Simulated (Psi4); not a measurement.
**CAM-B3LYP/aug-cc-pVDZ run of C3H4 (cyclopropene)**

Aim: the vertical ionisation energy of C3H4 (cyclopropene) at CAM-B3LYP/aug-cc-pVDZ, from 2 runs. 

The results are computed with Psi4 1.11.

**What was measured.**

From NIST CCCBDB, for the gas: dipole moment 0.45 D.

How close the calculation comes is told below.

## Step 1: The system as given

The species is C3H4 (7 atoms), meant as a singlet with charge 0. SMILES: `C1=CC1`. The coordinates come from a PBE0-D4/def2-TZVP relaxation.

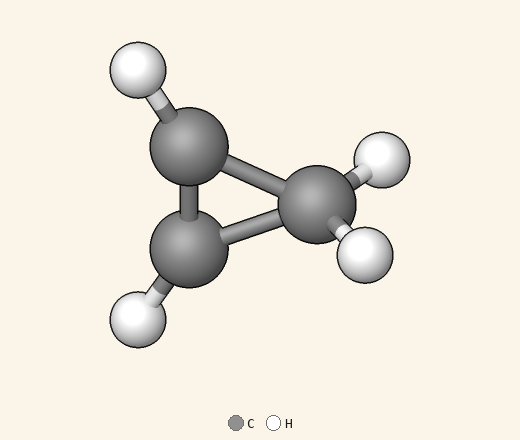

The structure, seen from a chosen angle (carbon grey, hydrogen white).

## Step 2: A single-point energy at CAM-B3LYP/aug-cc-pVDZ

job.dat

```
memory 1.6 GB

molecule molecule1 {
  C
  C 1 R2
  C 2 R3 1 A3
  H 1 R4 2 A4 3 D4
  H 2 R5 1 A5 4 D5
  H 3 R6 2 A6 5 D6
  H 3 R7 6 A7 2 D7

  R2 = 1.287017
  R3 = 1.49816
  A3 = 64.56227
  R4 = 1.076388
  A4 = 149.84639
  D4 = 179.99948
  R5 = 1.076389
  A5 = 149.8456
  D5 = -0.0005
  R6 = 1.090541
  A6 = 119.63783
  D6 = 74.29434
  R7 = 1.090546
  A7 = 113.59079
  D7 = 150.38344
  units angstrom
  symmetry c1
  no_reorient
  no_com
}

set {
  basis aug-cc-pVDZ
  puream true
  e_convergence 1e-09
  d_convergence 1e-08
  scf_type pk
  dft_radial_points 99
  dft_spherical_points 590
}

e, wfn = energy("cam-b3lyp", return_wfn=True)
oeprop(wfn, "MULLIKEN_CHARGES", "LOWDIN_CHARGES", "QUADRUPOLE", title="CAM-B3LYP")
```

Launch:

```sh
$ psi4 -i job.dat -o job.out -n 1
```

job.out:

```text
[...]
  Running in c1 symmetry.
[...]
  Nuclear repulsion =   64.112494693550431
[...]
  Multiplicity = 1
[...]
  Nalpha       = 11
  Nbeta        = 11
[...]
    Number of basis functions: 105
[...]
   @RKS iter   1:  -116.32406727199343   -2.94462e-01   6.12227e-03 ADIIS/DIIS
[...]
   @RKS iter  10:  -116.55546751307274   -1.27898e-12   9.43599e-09 DIIS
[...]
    Orbital Energies [Eh]
    ---------------------
    Doubly Occupied:
       1A    -10.276709     2A    -10.275449     3A    -10.269552
       4A     -0.961043     5A     -0.678489     6A     -0.640409
       7A     -0.576851     8A     -0.506987     9A     -0.416279
      10A     -0.361420    11A     -0.315099
[...]
  @RKS Final Energy:  -116.55546751307274
   => Energetics <=
    Nuclear Repulsion Energy =             64.1124946935504312
    One-Electron Energy =                -282.1103099466349136
    Two-Electron Energy =                 114.1716595339087803
    DFT Exchange-Correlation Energy =     -12.7293117938970592
    Empirical Dispersion Energy =           0.0000000000000000
    VV10 Nonlocal Energy =                  0.0000000000000000
    Total Energy =                       -116.5554675130727418
[...]
 Multipole Moments:
 ------------------------------------------------------------------------------------
     Multipole            Electronic (a.u.)      Nuclear  (a.u.)        Total (a.u.)
 ------------------------------------------------------------------------------------
 L = 1.  Multiply by 2.5417464519 to convert [e a0] to [Debye]
 Dipole X            :         -0.0000061            0.0000029           -0.0000031
 Dipole Y            :          1.0474302           -0.8556909            0.1917393
 Dipole Z            :         -0.0000057            0.0000048           -0.0000009
 Magnitude           :                                                    0.1917393
 L = 2.  Multiply by 1.3450342976 to convert [e a0^2] to [Debye ang]
 Quadrupole XX       :        -20.5386260            5.9466767          -14.5919493
 Quadrupole XY       :          0.0000571           -0.0000506            0.0000065
[...]
  Mulliken Charges: (a.u.)
   Center  Symbol    Alpha    Beta     Spin     Total
       1     C     2.74305  2.74305  0.00000  0.51391
       2     C     2.74305  2.74305  0.00000  0.51391
       3     C     2.47982  2.47982  0.00000  1.04037
       4     H     0.74910  0.74910  0.00000 -0.49819
       5     H     0.74909  0.74909  0.00000 -0.49819
       6     H     0.76795  0.76795  0.00000 -0.53591
       7     H     0.76795  0.76795  0.00000 -0.53589
   Total alpha = 11.00000, Total beta = 11.00000, Total charge =  0.00000
  Lowdin Charges: (a.u.)
[...]
```

Run time: 22 s. Hardware: 1 thread of Intel Xeon 6975P-C (Granite Rapids), shared host; peak memory 0.79 GiB.

## Step 3: The doublet cation: energy and forces at UCAM-B3LYP/aug-cc-pVDZ

c3h4.json

```json
{
 "schema_name": "qcschema_input",
 "schema_version": 1,
 "molecule": {
  "schema_name": "qcschema_molecule",
  "schema_version": 2,
  "symbols": ["C", "C", "C", "H", "H", "H", "H"],
  "geometry": [-1.42124412, -0.46965363, -0.71180314, 0.40623443, 1.05529866, -1.21180577, 0.64458558, -0.371917, 1.22159456, -3.20325586, -1.30678341, -1.22280398, 1.26736372, 2.42376273, -2.4460048, 0.32208492, 0.6009707, 3.00946444, 1.98423133, -1.93167804, 1.3613398],
  "molecular_charge": 1,
  "molecular_multiplicity": 2,
  "fix_symmetry": "c1",
  "fix_com": true,
  "fix_orientation": true
 },
 "driver": "gradient",
 "model": {
  "method": "cam-b3lyp",
  "basis": "aug-cc-pVDZ"
 },
 "keywords": {
  "reference": "uks",
  "puream": true,
  "e_convergence": 1e-09,
  "d_convergence": 1e-08,
  "scf_type": "pk",
  "dft_radial_points": 99,
  "dft_spherical_points": 590,
  "maxiter": 100,
  "scf_properties": ["QUADRUPOLE", "MAYER_INDICES", "WIBERG_LOWDIN_INDICES"]
 }
}
```

Launch:

```sh
$ psi4 --qcschema c3h4.json -n 1 --memory 1600MB
```

stdout:

```text
[...]
  Running in c1 symmetry.
[...]
  Nuclear repulsion =   64.112493733963035
[...]
  Multiplicity = 2
[...]
  Nalpha       = 11
  Nbeta        = 10
[...]
    Number of basis functions: 105
[...]
   @UKS iter   1:  -116.10105246986259   -7.14475e-02   3.95800e-03 DIIS/ADIIS
[...]
   @UKS iter  11:  -116.19654696713556   -1.03739e-11   5.68434e-09 DIIS
[...]
   @S^2 Observed:                7.533915892E-01
[...]
    Orbital Energies [Eh]
    ---------------------
    Alpha Occupied:
       1A    -10.603123     2A    -10.601845     3A    -10.549842
       4A     -1.281012     5A     -0.972127     6A     -0.923215
       7A     -0.860683     8A     -0.806873     9A     -0.717358
      10A     -0.641269    11A     -0.632269
    Alpha Virtual:
      12A     -0.244814    13A     -0.132452    14A     -0.121055
      15A     -0.120011    16A     -0.104613    17A     -0.082853
      18A     -0.071831    19A     -0.058131    20A     -0.053066
      21A     -0.046695    22A     -0.027597    23A     -0.021277
      24A     -0.017817    25A     -0.004582    26A      0.002843
[...]
  @UKS Final Energy:  -116.19654696713556
   => Energetics <=
    Nuclear Repulsion Energy =             64.1124937339630350
    One-Electron Energy =                -275.6609271181292797
    Two-Electron Energy =                 107.8909589737999113
    DFT Exchange-Correlation Energy =     -12.5390725567692378
    Empirical Dispersion Energy =           0.0000000000000000
    VV10 Nonlocal Energy =                  0.0000000000000000
    Total Energy =                       -116.1965469671355606
[...]
 Multipole Moments:
 ------------------------------------------------------------------------------------
     Multipole            Electronic (a.u.)      Nuclear  (a.u.)        Total (a.u.)
 ------------------------------------------------------------------------------------
 L = 1.  Multiply by 2.5417464519 to convert [e a0] to [Debye]
 Dipole X            :          1.6855788           -1.8521206           -0.1665417
 Dipole Y            :         -0.9725494            1.0686402            0.0960908
 Dipole Z            :          3.1944638           -3.5100906           -0.3156269
 Magnitude           :                                                    0.3695807
 L = 2.  Multiply by 1.3450342976 to convert [e a0^2] to [Debye ang]
 Quadrupole XX       :        -40.4687322           31.5106826           -8.9580497
 Quadrupole XY       :         -8.0112459            8.7571707            0.7459248
[...]
  -Total Gradient:
     Atom            X                  Y                   Z
    ------   -----------------  -----------------  -----------------
       1        0.049903669616     0.061129977805    -0.043607548918
       2       -0.077524174080    -0.045194332996    -0.008736454797
       3        0.029651528745    -0.017107277339     0.056197723187
       4        0.008758058761     0.003322413113     0.003736231385
       5       -0.003104092701    -0.006584146804     0.006978219477
       6        0.000906076104    -0.005024788734    -0.011994979132
       7       -0.008590762339     0.009457979368    -0.002572614631
[...]
```

The result, in JSON:

```text
{
 "driver": "gradient",
 "model": {
  "method": "cam-b3lyp",
  "basis": "aug-cc-pVDZ"
 },
 "success": true,
 "return_result": [0.04990366961593799, 0.06112997780510376, -0.043607548917938325, -0.07752417407994727, -0.04519433299564175, -0.008736454797127063, 0.029651528745104155, -0.017107277339097327, 0.056197723187124175, 0.008758058760706566, 0.003322413113344011, 0.0037362313852773027, -0.0031040927013908926, -0.00658414680446491, 0.006978219477444134, 0.0009060761041443377, -0.005024788733553109, -0.01199497913165927, -0.008590762338938032, 0.009457979367594294, -0.002572614630881818],
 "properties": {
  "calcinfo_nbasis": 105,
  "calcinfo_nmo": 105,
  "calcinfo_nalpha": 11,
  "calcinfo_nbeta": 10,
  "calcinfo_natom": 7,
  "nuclear_repulsion_energy": 64.11249373396303,
  "return_energy": -116.19654696713556,
  "return_gradient": [0.04990366961593799, 0.06112997780510376, -0.043607548917938325, -0.07752417407994727, -0.04519433299564175, -0.008736454797127063, 0.029651528745104155, -0.017107277339097327, 0.056197723187124175, 0.008758058760706566, 0.003322413113344011, 0.0037362313852773027, -0.0031040927013908926, -0.00658414680446491, 0.006978219477444134, 0.0009060761041443377, -0.005024788733553109, -0.01199497913165927, -0.008590762338938032, 0.009457979367594294, -0.002572614630881818],
  "scf_one_electron_energy": -275.6609271181293,
  "scf_two_electron_energy": 107.89095897379991,
  "scf_xc_energy": -12.539072556769238,
  "scf_dipole_moment": [-0.16654171821962738, 0.09609078678607907, -0.31562687991403493],
  "scf_total_energy": -116.19654696713556,
  "scf_total_gradient": [0.04990366961593799, 0.06112997780510376, -0.043607548917938325, -0.07752417407994727, -0.04519433299564175, -0.008736454797127063, 0.029651528745104155, -0.017107277339097327, 0.056197723187124175, 0.008758058760706566, 0.003322413113344011, 0.0037362313852773027, -0.0031040927013908926, -0.00658414680446491, 0.006978219477444134, 0.0009060761041443377, -0.005024788733553109, -0.01199497913165927, -0.008590762338938032, 0.009457979367594294, -0.002572614630881818],
  "scf_iterations": 11
 }
}
```

It took 40 s on 1 thread of Intel Xeon 6975P-C (Granite Rapids), shared host; peak memory 0.79 GiB.

## Step 4: Results

Level: CAM-B3LYP/aug-cc-pVDZ.

| quantity | value |
| --- | --- |
| singlet C3H4: total energy | -116.55547 Eh |
| singlet C3H4: dipole moment | 0.49 D |
| singlet C3H4: HOMO energy | -8.57 eV |
| singlet C3H4: LUMO energy | 0.52 eV |
| singlet C3H4: HOMO–LUMO gap | 9.10 eV |
| doublet cation: total energy | -116.19655 Eh |
| doublet cation: HOMO energy (highest over α and β) | -17.20 eV |
| doublet cation: LUMO energy (lowest over α and β) | -10.99 eV |
| doublet cation: ⟨S²⟩ | 0.753 |
| doublet cation: largest force on an atom | 4.636 eV/Å |
| vertical ionisation energy (to the doublet cation) | 9.767 eV |

Removing an electron at fixed nuclei costs 9.77 eV (942 kJ/mol). The negative HOMO energy of the first species, 8.57 eV, lies 1.19 eV below that difference. Mulliken charges (singlet C3H4) run from -0.54 on H6 to +1.04 on C3; in a basis this large or diffuse they mean little. At CAM-B3LYP/aug-cc-pVDZ: Experiment gives 0.45 D for the dipole moment (NIST CCCBDB), so the computed value is 0.04 D (8 %) too high.
